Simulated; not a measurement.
# Magnetic couplings in NiCl₂

NiCl₂ (space group R3̄m, No. 166), with a = 3.543 Å and c = 17.335 Å. The couplings belong to the antiferromagnetic state, computed with PBE+U (a plane-wave cutoff of 420 eV and 4 × 8 × 8 k-points for the magnetic cell of 6 atoms), with U = 6 eV on Ni d; the moments are 1.71 μB on Ni, counted near the atoms alone. They come from small turns of the moments, whose directions were held while everything else could respond. J is defined by E = −Σ J(ij) e(i)·e(j), with unit vectors along the moments and each pair counted twice, so positive values favour parallel moments.

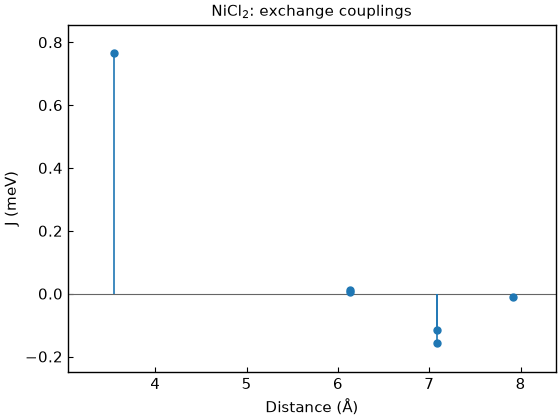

The couplings that matter, and how the neighbours point in this state:

| distance (Å) | parallel neighbours | antiparallel neighbours | J (meV) |
| --- | --- | --- | --- |
| 3.54 | 6 | 0 | 0.76 |
| 7.08 | 0 | 6 | −0.12 |
| 7.09 | 6 | 0 | −0.16 |
| 7.92 | 0 | 12 | −0.01 |

**What is the strongest coupling?** The strongest coupling, 0.76 meV, joins Ni–Ni pairs 3.54 Å apart (6 neighbours) and favours parallel moments.

**Add up the couplings of one atom, with a plus sign for parallel and a minus sign for antiparallel neighbours. Which ordering temperature does mean-field theory give?** The sum is 4.44 meV. Mean-field theory for classical spins gives T = 2 × 4.44 meV / (3 k_B) = 34 K. Couplings too weak for the table change this by less than one percent, and fluctuations bring the real transition of such a model lower.

As a check, the couplings were set against total energies of other collinear orders: the costliest of the three lies 7.32 meV a magnetic atom above this state in self-consistent runs, and 7.62 meV by the couplings. Whether the real crystal orders in this way isn't compared here.

Wall times of the underlying runs (PBE+U, spin-polarised, NiCl2, cutoff 420 eV), all on 4 threads of Arm Neoverse N1, shared host:

| run | atoms | k-mesh | wall time |
| --- | --- | --- | --- |
| SCF | 3 | 8×8×8 | 29 s |
| SCF | 6 | 8×8×4 | 18 s |
| SCF | 6 | 8×4×8 | 14 s |
| SCF, exchange couplings and bands, from a saved state | 6 | 4×8×8 | 41 min |

Each time is that of one step. Some steps read the files of earlier runs, which need not all be listed here.
